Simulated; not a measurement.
# Bands of Zn₂SeS along high-symmetry lines by LDA and PBEsol

Zn₂SeS (space group P4̄m2, No. 115); a = 3.861 Å and c = 5.460 Å. The same cell and path were run with LDA and PBEsol. Each set has its zero at its own valence-band top.

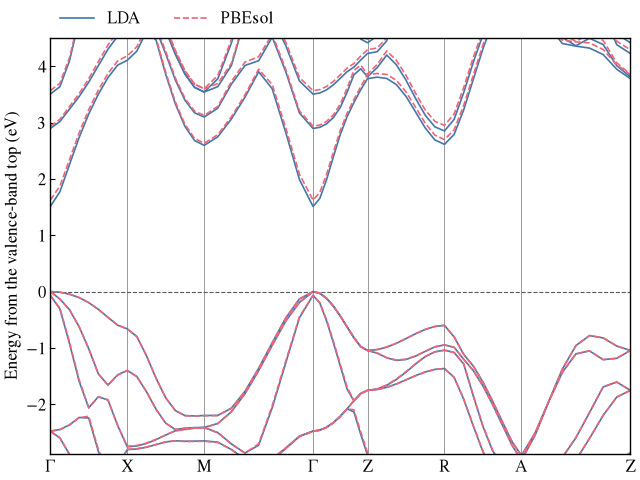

| functional | gap on the path (eV) | smallest vertical gap (eV) | valence top | conduction bottom |
| --- | --- | --- | --- | --- |
| LDA | 1.51 | 1.51 | Γ | Γ |
| PBEsol | 1.62 | 1.62 | Γ | Γ |

PBEsol gives the widest gap on this path, 1.62 eV, and LDA the narrowest, 1.51 eV: 0.11 eV apart. Both band edges stay at the same points. Spin–orbit coupling isn't included. The run says nothing on whether this crystal structure is the stable one.

Values given without a source come from calculations.

What the underlying runs cost (Zn2SeS, 4 atoms, k-mesh 8×8×6, cutoff 420 eV), all on 2 threads of AMD EPYC 9R45 (Zen 5), shared host:

| run | level | dense mesh | wall time |
| --- | --- | --- | --- |
| cell relaxation | PBEsol+D4 | – | 5.5 s |
| SCF, dense-mesh levels and bands, from a saved state | PBEsol+D4 | 16×16×12 | 13 s |
| SCF | LDA+D4 | – | 2.7 s |
| SCF, dense-mesh levels and bands, from a saved state | LDA+D4 | 16×16×12 | 12 s |
